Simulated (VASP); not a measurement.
# Band-edge properties of CsH, part 5 of 6

Aim: the gap of CsH, the masses at its band edges and their response to strain. The start is a computed cell from the Materials Project.

VASP 6.6.1, plane waves and PAW; the level of theory is named at each step.

So far, least gap on mesh and path (eV): step 3 (bands on a dense mesh, LDA) 2.27; step 5 (bands with spin-orbit coupling, LDA, spin-orbit coupling) 2.27; step 8 (bands on the mesh of the strain series, LDA) 2.27; step 10 (bands of the strained cell, strain hydrostatic -0.5 %, LDA) 2.30.

### Step 12. Bands of the strained cell, strain hydrostatic 0.5 %

Level of this step: LDA; plane waves and PAW (Cs_sv, H) (VASP).

Input file INCAR:

```
SYSTEM = CsH
PREC = Accurate
ENCUT = 400
EDIFF = 1E-06
NELM = 100
ISMEAR = 0
SIGMA = 0.02
LREAL = .FALSE.
ALGO = Normal
GGA = CA
NBANDS = 17
LORBIT = 11
LWAVE = .FALSE.
LCHARG = .FALSE.
KPAR = 4
ISIF = 2
```

Input file POSCAR:

```
CsH
1.0
    3.8375010450      0.0000000000      0.0000000000
    0.0000000000      3.8375010450      0.0000000000
    0.0000000000      0.0000000000      3.8375010450
Cs H
1 1
Direct
    0.0000000000      0.0000000000      0.0000000000
    0.5000000000      0.5000000000      0.5000000000
```

Input file KPOINTS:

```
Automatic mesh
0
Gamma
8 8 8
0 0 0
```

Input file KPOINTS_OPT:

```
Line mode
16
Line-mode
Reciprocal
  0.00000000   0.00000000   0.00000000 GAMMA
  0.00000000   0.50000000   0.00000000 X

  0.00000000   0.50000000   0.00000000 X
  0.50000000   0.50000000   0.00000000 M

  0.50000000   0.50000000   0.00000000 M
  0.00000000   0.00000000   0.00000000 GAMMA

  0.00000000   0.00000000   0.00000000 GAMMA
  0.50000000   0.50000000   0.50000000 R

  0.50000000   0.50000000   0.50000000 R
  0.00000000   0.50000000   0.00000000 X

  0.50000000   0.50000000   0.00000000 M
  0.50000000   0.50000000   0.50000000 R
```

The projector-augmented-wave data sets are Cs_sv and H (LDA family, release 64).

Started as:

```console
mpirun -np 4 vasp_std
```

The log of the run:

```text
[... set-up lines as in an earlier step ...]
 entering main loop
       N       E                     dE             d eps       ncg     rms          rms(c)
DAV:   1     0.322886719607E+02    0.32289E+02   -0.36259E+03  1190   0.413E+02
DAV:   2    -0.346417195467E+01   -0.35753E+02   -0.33944E+02  1609   0.847E+01
DAV:   3    -0.557630092313E+01   -0.21121E+01   -0.21066E+01  1408   0.199E+01
DAV:   4    -0.558627080890E+01   -0.99699E-02   -0.99694E-02  1453   0.157E+00
[...]
DAV:  11    -0.489358412198E+01   -0.18944E-05   -0.96468E-06  1311   0.756E-03    0.547E-03
DAV:  12    -0.489358262121E+01    0.15008E-05   -0.29864E-06  1296   0.444E-03    0.263E-03
DAV:  13    -0.489358266939E+01   -0.48174E-07   -0.23344E-07   702   0.170E-03
   1 F= -.48935827E+01 E0= -.48935827E+01  d E =-.693710E-29
 Start KPOINTS_OPT (optional k-point list driver)
k-point batch [1-35\96]
       N       E                     dE             ncg
DAV:   1    -0.165626701324E+04   -0.85623E+04     1190
DAV:   2    -0.306172213728E+04   -0.14055E+04     1660
DAV:   3    -0.313982729785E+04   -0.78105E+02     1369
DAV:   4    -0.314021425622E+04   -0.38696E+00     1486
DAV:   5    -0.314021554007E+04   -0.12839E-02     1353
DAV:   6    -0.314021554741E+04   -0.73397E-05     1499
DAV:   7    -0.314021554747E+04   -0.61347E-07     1032
[...]
k-point batch [71-96\96]
       N       E                     dE             ncg
DAV:   1     0.180242310262E+04   -0.90963E+04      884
DAV:   2     0.908038309307E+03   -0.89438E+03     1243
DAV:   3     0.862744862119E+03   -0.45293E+02     1079
DAV:   4     0.862530724321E+03   -0.21414E+00     1012
DAV:   5     0.862530016826E+03   -0.70750E-03     1045
DAV:   6     0.862530013089E+03   -0.37367E-05     1023
DAV:   7     0.862530013057E+03   -0.31341E-07      823
```

The job ended after 12 s (4 MPI ranks of AMD EPYC 7R43, shared host; peak memory 0.52 GiB; 45 s of CPU time).

Parts of OUTCAR (step 12):

```text
  Total       -0.7454401     -0.7454401     -0.7454401      0.0000000      0.0000000     -0.0000000
  in kB      -21.1338095    -21.1338095    -21.1338095      0.0000000      0.0000000     -0.0000000
  external PRESSURE =     -21.1338095 kB  Pullay stress =       0.0000000 kB

 POSITION                                       TOTAL-FORCE (eV/Angst)
 -----------------------------------------------------------------------------------
      0.00000      0.00000      0.00000         0.000000      0.000000      0.000000
      1.91875      1.91875      1.91875         0.000000      0.000000      0.000000
 -----------------------------------------------------------------------------------
    total drift:                               -0.000000      0.000000      0.000000

  FREE ENERGIE OF THE ION-ELECTRON SYSTEM (eV)
  ---------------------------------------------------
  free  energy   TOTEN  =        -4.8935826694 eV

  energy  without entropy=       -4.8935826694  energy(sigma->0) =       -4.89358267

[... 2 parts as in an earlier step ...]

[... 1 further part left out ...]
[key lines of the parts left out:]
E-fermi :   0.7669
```

Electronic bands along the path, in eV, zero at the valence-band top; v1 is the highest filled band, c1 the lowest empty one:

```tsv
point	v4	v3	v2	v1	c1	c2	c3	c4
Γ	-7.97	-7.97	-7.97	-2.13	3.05	3.05	6.84	9.18
X	-9.49	-7.82	-7.82	-0.30	2.24	3.84	5.82	5.82
M	-9.18	-9.18	-7.68	-1.32	4.06	6.13	6.44	6.44
Γ	-7.97	-7.97	-7.97	-2.13	3.05	3.05	6.84	9.18
R	-8.95	-8.95	-8.95	0.00	2.45	2.45	2.45	11.08
X	-9.49	-7.82	-7.82	-0.30	2.24	3.84	5.82	5.82
jump to M	-9.18	-9.18	-7.68	-1.32	4.06	6.13	6.44	6.44
R	-8.95	-8.95	-8.95	0.00	2.45	2.45	2.45	11.08
```

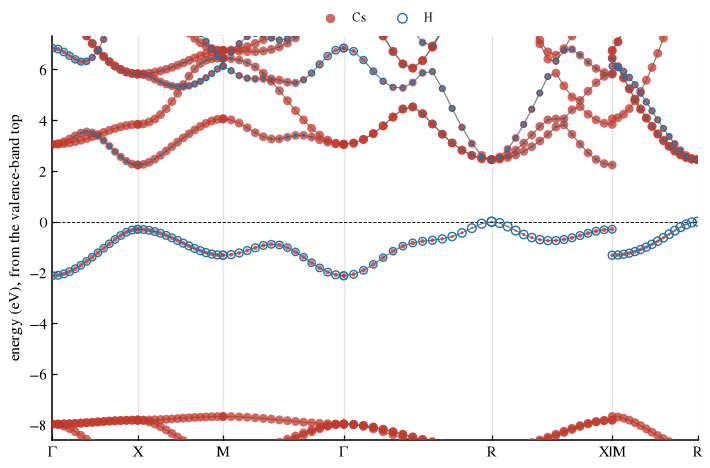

Electronic bands along the path; dots are coloured as in the legend, and their area grows with the weight.

Between step 8 and this run (strain hydrostatic 0.5 %) the value for the least gap on mesh and path moves from 2.27 eV to 2.24 eV.

### Step 13. Strained cell, atoms relaxed, strain along x -0.5 %

Changes to INCAR since step 12:

```diff
@@ -10,3 +10,3 @@
 GGA = CA
-NBANDS = 17
+NBANDS = 11
 LORBIT = 11
@@ -15,2 +15,5 @@
 KPAR = 4
+IBRION = 2
+NSW = 30
 ISIF = 2
+EDIFFG = -0.003
```

Input file POSCAR:

```
CsH
1.0
    3.7993169550      0.0000000000      0.0000000000
    0.0000000000      3.8184090000      0.0000000000
    0.0000000000      0.0000000000      3.8184090000
Cs H
1 1
Direct
    0.0000000000      0.0000000000      0.0000000000
    0.5000000000      0.5000000000      0.5000000000
```

KPOINTS is that of step 12.

Started as:

```console
mpirun -np 4 vasp_std
```

The log of the run:

```text
[... set-up lines as in an earlier step ...]
 entering main loop
       N       E                     dE             d eps       ncg     rms          rms(c)
DAV:   1     0.340607573375E+02    0.34061E+02   -0.36790E+03  1650   0.627E+02
DAV:   2    -0.324011220191E+01   -0.37301E+02   -0.36020E+02  2017   0.110E+02
DAV:   3    -0.558581679290E+01   -0.23457E+01   -0.23423E+01  2002   0.291E+01
DAV:   4    -0.560077646113E+01   -0.14960E-01   -0.14958E-01  1874   0.269E+00
[...]
DAV:  11    -0.490666425043E+01   -0.50860E-07   -0.24008E-05  1803   0.181E-02    0.673E-03
DAV:  12    -0.490666305012E+01    0.12003E-05   -0.49362E-06  1907   0.873E-03    0.284E-03
DAV:  13    -0.490666306312E+01   -0.13002E-07   -0.29891E-07   941   0.267E-03
   1 F= -.49066631E+01 E0= -.49066631E+01  d E =-.490666E+01
[...]
reached required accuracy - stopping structural energy minimisation
```

Wall time 7.4 s (4 MPI ranks); peak memory 0.49 GiB.

From OUTCAR (step 13):

```text
  Total       -0.6246399     -0.6901725     -0.6901725      0.0000000      0.0000000      0.0000000
  in kB      -18.0663281    -19.9617148    -19.9617148      0.0000000      0.0000000      0.0000000
  external PRESSURE =     -19.3299192 kB  Pullay stress =       0.0000000 kB

 POSITION                                       TOTAL-FORCE (eV/Angst)
 -----------------------------------------------------------------------------------
      0.00000      0.00000      0.00000         0.000000      0.000000      0.000000
      1.89966      1.90920      1.90920         0.000000      0.000000      0.000000
 -----------------------------------------------------------------------------------
    total drift:                               -0.000000      0.000000     -0.000000

  FREE ENERGIE OF THE ION-ELECTRON SYSTEM (eV)
  ---------------------------------------------------
  free  energy   TOTEN  =        -4.9066630631 eV

  energy  without entropy=       -4.9066630631  energy(sigma->0) =       -4.90666306

[... 1 part as in an earlier step ...]

[... 3 further parts left out ...]
[key lines of the parts left out:]
E-fermi :   0.7969
```

The run keeps the 16 symmetry operations of its start, so it cannot find a distortion of lower symmetry.

The forces vanish from the start, and no atom moves.

### Step 14. Bands of the strained cell, strain along x -0.5 %

Changes to INCAR since step 13:

```diff
@@ -10,3 +10,3 @@
 GGA = CA
-NBANDS = 11
+NBANDS = 17
 LORBIT = 11
@@ -15,5 +15,2 @@
 KPAR = 4
-IBRION = 2
-NSW = 30
 ISIF = 2
-EDIFFG = -0.003
```

POSCAR is that of step 13.

KPOINTS is that of step 13.

Input file KPOINTS_OPT:

```
Line mode
16
Line-mode
Reciprocal
  0.00000000   0.00000000   0.00000000 GAMMA
  0.00000000   0.00000000   0.50000000 X

  0.00000000   0.00000000   0.50000000 X
  0.00000000   0.50000000   0.50000000 M

  0.00000000   0.50000000   0.50000000 M
  0.00000000   0.00000000   0.00000000 GAMMA

  0.00000000   0.00000000   0.00000000 GAMMA
  0.50000000   0.00000000   0.00000000 Z

  0.50000000   0.00000000   0.00000000 Z
  0.50000000   0.00000000   0.50000000 R

  0.50000000   0.00000000   0.50000000 R
  0.50000000   0.50000000   0.50000000 A

  0.50000000   0.50000000   0.50000000 A
  0.50000000   0.00000000   0.00000000 Z

  0.00000000   0.00000000   0.50000000 X
  0.50000000   0.00000000   0.50000000 R

  0.00000000   0.50000000   0.50000000 M
  0.50000000   0.50000000   0.50000000 A
```

Started as:

```console
mpirun -np 4 vasp_std
```

The log of the run:

```text
[... set-up lines as in an earlier step ...]
 entering main loop
       N       E                     dE             d eps       ncg     rms          rms(c)
DAV:   1     0.333788919667E+02    0.33379E+02   -0.36387E+03  2550   0.416E+02
DAV:   2    -0.350734254091E+01   -0.36886E+02   -0.34817E+02  3482   0.869E+01
DAV:   3    -0.559102602306E+01   -0.20837E+01   -0.20789E+01  3050   0.199E+01
DAV:   4    -0.560079679948E+01   -0.97708E-02   -0.97700E-02  3227   0.154E+00
[...]
DAV:  11    -0.490666437336E+01   -0.13265E-05   -0.11293E-05  2871   0.799E-03    0.546E-03
DAV:  12    -0.490666300223E+01    0.13711E-05   -0.27570E-06  2853   0.430E-03    0.284E-03
DAV:  13    -0.490666305319E+01   -0.50952E-07   -0.22167E-07  1482   0.177E-03
   1 F= -.49066631E+01 E0= -.49066631E+01  d E =-.417181E-27
 Start KPOINTS_OPT (optional k-point list driver)
k-point batch [1-75\144]
       N       E                     dE             ncg
DAV:   1    -0.340468654346E+04   -0.16046E+05     2550
DAV:   2    -0.646505233961E+04   -0.30604E+04     3431
DAV:   3    -0.664151867467E+04   -0.17647E+03     2840
DAV:   4    -0.664239895028E+04   -0.88028E+00     3162
DAV:   5    -0.664240185889E+04   -0.29086E-02     3048
DAV:   6    -0.664240187587E+04   -0.16984E-04     3122
DAV:   7    -0.664240187602E+04   -0.14450E-06     2425
k-point batch [76-144\144]
       N       E                     dE             ncg
DAV:   1    -0.202773825941E+04   -0.24858E+05     2346
DAV:   2    -0.447803826101E+04   -0.24503E+04     3408
DAV:   3    -0.460406144116E+04   -0.12602E+03     2715
DAV:   4    -0.460462201293E+04   -0.56057E+00     2835
DAV:   5    -0.460462384784E+04   -0.18349E-02     2641
DAV:   6    -0.460462385753E+04   -0.96898E-05     2844
DAV:   7    -0.460462385761E+04   -0.80660E-07     1984
```

Elapsed: 21 s, on 4 MPI ranks; peak memory 0.67 GiB; 79 s of CPU time.

Parts of OUTCAR (step 14):

```text
  Total       -0.6253034     -0.6908326     -0.6908326      0.0000000      0.0000000      0.0000000
  in kB      -18.0855173    -19.9808068    -19.9808068      0.0000000      0.0000000      0.0000000
  external PRESSURE =     -19.3490436 kB  Pullay stress =       0.0000000 kB

 POSITION                                       TOTAL-FORCE (eV/Angst)
 -----------------------------------------------------------------------------------
      0.00000      0.00000      0.00000         0.000000      0.000000      0.000000
      1.89966      1.90920      1.90920         0.000000      0.000000      0.000000
 -----------------------------------------------------------------------------------
    total drift:                                0.000000      0.000000      0.000000

  FREE ENERGIE OF THE ION-ELECTRON SYSTEM (eV)
  ---------------------------------------------------
  free  energy   TOTEN  =        -4.9066630532 eV

  energy  without entropy=       -4.9066630532  energy(sigma->0) =       -4.90666305

[... 1 part as in an earlier step ...]

[... 2 further parts left out ...]
[key lines of the parts left out:]
E-fermi :   0.8377
```

Within 0.02 Å the cell has space group Pm-3m; at a tight tolerance a small distortion makes it P4/mmm.

Electronic bands along the path, in eV, zero at the valence-band top; v1 is the highest filled band, c1 the lowest empty one:

```tsv
point	v4	v3	v2	v1	c1	c2	c3	c4
Γ	-7.93	-7.93	-7.91	-2.14	3.05	3.05	7.00	9.27
X	-9.50	-7.77	-7.75	-0.28	2.27	3.85	5.86	5.92
M	-9.18	-9.18	-7.60	-1.36	4.09	6.25	6.54	6.54
Γ	-7.93	-7.93	-7.91	-2.14	3.05	3.05	7.00	9.27
Z	-9.53	-7.76	-7.76	-0.27	2.29	3.87	5.84	5.84
R	-9.20	-9.17	-7.62	-1.35	4.11	6.19	6.55	6.56
A	-8.97	-8.93	-8.93	0.00	2.42	2.42	2.46	11.28
Z	-9.53	-7.76	-7.76	-0.27	2.29	3.87	5.84	5.84
jump to X	-9.50	-7.77	-7.75	-0.28	2.27	3.85	5.86	5.92
R	-9.20	-9.17	-7.62	-1.35	4.11	6.19	6.55	6.56
jump to M	-9.18	-9.18	-7.60	-1.36	4.09	6.25	6.54	6.54
A	-8.97	-8.93	-8.93	0.00	2.42	2.42	2.46	11.28
```

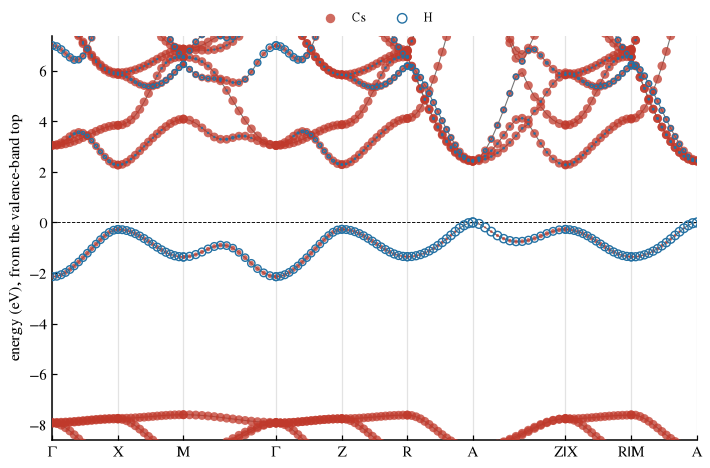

Electronic bands along the path; dots are coloured as in the legend, and their area grows with the weight.

The value for the least gap on mesh and path stays at 2.27 eV, as in step 8 (changed since: strain along x -0.5 %).

### Step 15. Strained cell, atoms relaxed, strain along x 0.5 %

Changes to INCAR since step 14:

```diff
@@ -10,3 +10,3 @@
 GGA = CA
-NBANDS = 17
+NBANDS = 11
 LORBIT = 11
@@ -15,2 +15,5 @@
 KPAR = 4
+IBRION = 2
+NSW = 30
 ISIF = 2
+EDIFFG = -0.003
```

Changes to POSCAR since step 14:

```diff
@@ -2,3 +2,3 @@
 1.0
-    3.7993169550      0.0000000000      0.0000000000
+    3.8375010450      0.0000000000      0.0000000000
     0.0000000000      3.8184090000      0.0000000000
```

KPOINTS is that of step 14.

Started as:

```console
mpirun -np 4 vasp_std
```

The log of the run:

```text
[... set-up lines as in an earlier step ...]
 entering main loop
       N       E                     dE             d eps       ncg     rms          rms(c)
DAV:   1     0.375046561963E+02    0.37505E+02   -0.37236E+03  1650   0.631E+02
DAV:   2    -0.289595357123E+01   -0.40401E+02   -0.38796E+02  2044   0.111E+02
DAV:   3    -0.557668491927E+01   -0.26807E+01   -0.26770E+01  2006   0.311E+01
DAV:   4    -0.559358540113E+01   -0.16900E-01   -0.16899E-01  1826   0.296E+00
[...]
DAV:  11    -0.490024654633E+01   -0.68228E-06   -0.21588E-05  1803   0.173E-02    0.671E-03
DAV:  12    -0.490024525941E+01    0.12869E-05   -0.48931E-06  1901   0.857E-03    0.273E-03
DAV:  13    -0.490024528808E+01   -0.28672E-07   -0.31949E-07   957   0.264E-03
   1 F= -.49002453E+01 E0= -.49002453E+01  d E =-.490025E+01
[...]
reached required accuracy - stopping structural energy minimisation
```

Run time: 7.6 s. Hardware: 4 MPI ranks; peak memory 0.49 GiB; 28 s of CPU time.

Parts of OUTCAR (step 15):

```text
  Total       -0.7500379     -0.6857347     -0.6857347     -0.0000000      0.0000000      0.0000000
  in kB      -21.4773355    -19.6360117    -19.6360117     -0.0000000      0.0000000      0.0000000
  external PRESSURE =     -20.2497863 kB  Pullay stress =       0.0000000 kB

 POSITION                                       TOTAL-FORCE (eV/Angst)
 -----------------------------------------------------------------------------------
      0.00000      0.00000      0.00000         0.000000      0.000000      0.000000
      1.91875      1.90920      1.90920         0.000000      0.000000      0.000000
 -----------------------------------------------------------------------------------
    total drift:                                0.000000      0.000000      0.000000

  FREE ENERGIE OF THE ION-ELECTRON SYSTEM (eV)
  ---------------------------------------------------
  free  energy   TOTEN  =        -4.9002452881 eV

  energy  without entropy=       -4.9002452881  energy(sigma->0) =       -4.90024529

[... 2 parts as in an earlier step ...]

[... 2 further parts left out ...]
[key lines of the parts left out:]
E-fermi :   0.7873
```

The forces vanish from the start, and no atom moves.

### Step 16. Bands of the strained cell, strain along x 0.5 %

Changes to INCAR since step 15:

```diff
@@ -10,3 +10,3 @@
 GGA = CA
-NBANDS = 11
+NBANDS = 17
 LORBIT = 11
@@ -15,5 +15,2 @@
 KPAR = 4
-IBRION = 2
-NSW = 30
 ISIF = 2
-EDIFFG = -0.003
```

POSCAR is that of step 15.

KPOINTS is that of step 15.

KPOINTS_OPT is that of step 14.

Started as:

```console
mpirun -np 4 vasp_std
```

The log of the run:

```text
[... set-up lines as in an earlier step ...]
 entering main loop
       N       E                     dE             d eps       ncg     rms          rms(c)
DAV:   1     0.331849166298E+02    0.33185E+02   -0.34981E+03  2550   0.404E+02
DAV:   2    -0.345809842403E+01   -0.36643E+02   -0.34838E+02  3475   0.859E+01
DAV:   3    -0.558345522803E+01   -0.21254E+01   -0.21202E+01  3016   0.201E+01
DAV:   4    -0.559361685899E+01   -0.10162E-01   -0.10161E-01  3194   0.159E+00
[...]
DAV:  11    -0.490024666731E+01   -0.16637E-05   -0.10452E-05  2875   0.779E-03    0.546E-03
DAV:  12    -0.490024522755E+01    0.14398E-05   -0.28787E-06  2806   0.439E-03    0.272E-03
DAV:  13    -0.490024527829E+01   -0.50745E-07   -0.23104E-07  1473   0.174E-03
   1 F= -.49002453E+01 E0= -.49002453E+01  d E =-.306978E-11
 Start KPOINTS_OPT (optional k-point list driver)
k-point batch [1-75\144]
       N       E                     dE             ncg
DAV:   1    -0.347281810847E+04   -0.15870E+05     2550
DAV:   2    -0.650455967410E+04   -0.30317E+04     3532
DAV:   3    -0.667907678924E+04   -0.17452E+03     2831
DAV:   4    -0.667992413631E+04   -0.84735E+00     3231
DAV:   5    -0.667992696395E+04   -0.28276E-02     2945
DAV:   6    -0.667992698029E+04   -0.16334E-04     3193
DAV:   7    -0.667992698042E+04   -0.13806E-06     2302
k-point batch [76-144\144]
       N       E                     dE             ncg
DAV:   1    -0.214903390021E+04   -0.24363E+05     2346
DAV:   2    -0.450996389405E+04   -0.23609E+04     3327
DAV:   3    -0.462564390000E+04   -0.11568E+03     2709
DAV:   4    -0.462616676072E+04   -0.52286E+00     2800
DAV:   5    -0.462616850791E+04   -0.17472E-02     2766
DAV:   6    -0.462616851742E+04   -0.95065E-05     2780
DAV:   7    -0.462616851750E+04   -0.84848E-07     2121
```

Run time: 21 s. Hardware: 4 MPI ranks; peak memory 0.68 GiB; 80 s of CPU time.

OUTCAR, selected parts (step 16):

```text
  Total       -0.7506485     -0.6863447     -0.6863447      0.0000000      0.0000000      0.0000000
  in kB      -21.4948189    -19.6534814    -19.6534814      0.0000000      0.0000000      0.0000000
  external PRESSURE =     -20.2672606 kB  Pullay stress =       0.0000000 kB

  FREE ENERGIE OF THE ION-ELECTRON SYSTEM (eV)
  ---------------------------------------------------
  free  energy   TOTEN  =        -4.9002452783 eV

  energy  without entropy=       -4.9002452783  energy(sigma->0) =       -4.90024528

[... 3 parts as in an earlier step ...]

[... 1 further part left out ...]
[key lines of the parts left out:]
E-fermi :   0.7330
```

The run ends at a pressure of -2.03 GPa.

### Step 17. Deformation of the gap

This step: gap under strain, LDA; plane waves and PAW (VASP 6.6.1).

The slopes are differences of the gaps above.

No new run; the numbers come from the runs before.

Linear strain along the axis, or along all three; slopes differ where strain splits an edge or moves it to another point. Gap under strain:

```tsv
strain	gap at -0.5 % (eV)	gap unstrained (eV)	gap at +0.5 % (eV)	slope under compression (eV per unit strain)	slope under tension (eV per unit strain)
hydrostatic	2.299	2.268	2.236	-6.18	-6.5
along x	2.271	2.268	2.246	-0.62	-4.48
```

(Continued in part 6 of 6.)

[Lines on the potential files, build, host, timing and source positions are cut from VASP's logs without a mark.]

[Logs are printed without paths, hosts, clocks, repeated set-up lines and the standing remarks that a program may print on its own settings, such as how far it seeks lower states.]

[Hosts, paths, dates, database ids (printed as entryN), source tags and the programs' standing remarks are cut or masked in the printed files.]

[In band tables of VASP the shares of atoms and orbitals are scaled to a sum of 1 inside the atoms' spheres.]
